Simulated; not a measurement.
Single-point calculation, with input and output: InH5O

InH5O (In(H2O)H3), computed with RKS PBE-QIDH (frozen core)/def2-TZVP.

The geometry comes from this level: PBE-D4/def2-TZVP.

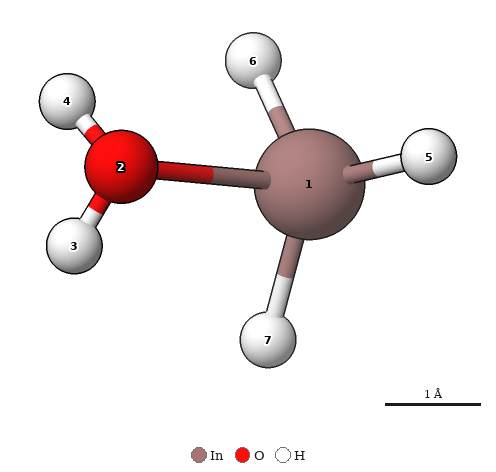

*The input geometry (ball-and-stick view, seen at a tilt; atoms are numbered from 1 in the order of the input). Sticks mark near contacts.*

**Summary**

- outcome: converged
- total energy: −7294.3488 eV
- mean-field energy: −7288.7472 eV
- SCF solution under orbital rotations: stable
- hardware: 4 threads of Arm Neoverse V1, 95 GiB of memory available, shared host
- wall time: 1.2 s (CPU time 4.4 s)
- peak memory: 0.17 GiB

**Input file**
```yaml
crystal:
  periodic: [false, false, false]
  atoms:
    - {symbol: In, position_ang: [0.127289, -0.070932, -1.093177]}
    - {symbol: O, position_ang: [0.200126, 0.042443, 1.381477]}
    - {symbol: H, position_ang: [-0.408689, -0.644405, 1.706956]}
    - {symbol: H, position_ang: [-0.209026, 0.890451, 1.630087]}
    - {symbol: H, position_ang: [1.815316, -0.297214, -1.421584]}
    - {symbol: H, position_ang: [-0.576891, 1.526172, -1.174919]}
    - {symbol: H, position_ang: [-0.948126, -1.446503, -1.028839]}
basis:
  gaussian: {orbitals: def2-TZVP, initial_orbitals: start.molden}
hamiltonian: {xc: {name: PBE-QIDH}}
scf: {omitted_lower_state_checks: [starts]}
```

Launch command:
```bash
dft run in.yaml --threads 4 --pin off --events-out ev --progress --plain --max-ram 3916MiB
```

**Output**
```
Functional definition: PBE-QIDH
  name "PBE-QIDH"
  cite "Brémond, Sancho-García, Pérez-Jiménez & Adamo, J. Chem. Phys. 141, 031101 (2014) doi:10.1063/1.4890314"
  cite "Perdew, Burke & Ernzerhof, Phys. Rev. Lett. 77, 3865 (1996) doi:10.1103/PhysRevLett.77.3865"
  parameter a = 3^(-1/3)
  parameter c = 1/3
  exchange = (1 - a)*pbe_x + a*exact_x
  correlation = (1 - c)*pbe_c + c*(mp2_os + mp2_ss)
these checks for a lower state are left out or cut short: starts
939 factors; integrals over basis functions are off by at most 1.2e-3 eV
mean field evaluation 1: about -7288.5318 eV, gradient 1.1e1 eV
mean field evaluation 2: about -7288.7192 eV, gradient 2.0e-1 eV
mean field evaluation 4: about -7288.7472 eV, gradient 4.3e-4 eV
mean field -7288.74722532 eV, -267.8565200402 hartree, gradient 9.8e-6 eV, S^2 0.000000; 0 other end points of the search recorded, 0 dependent functions left out
5 core orbitals not correlated: weight in the atoms' cores, before any rotation towards them, 1.000 or more for the frozen orbitals, at most 0.000 for the correlated occupied ones
reference -7288.74724224 eV, -267.8565206622 hartree; 12, 12 occupied and 94, 94 virtual orbitals, 939 factors
second order -16.80459256 eV of doubles, -0.00000000 eV of singles
Total energy: -7294.34877310 eV, -268.0623731242 hartree
Checks for a lower state left out: starts
```
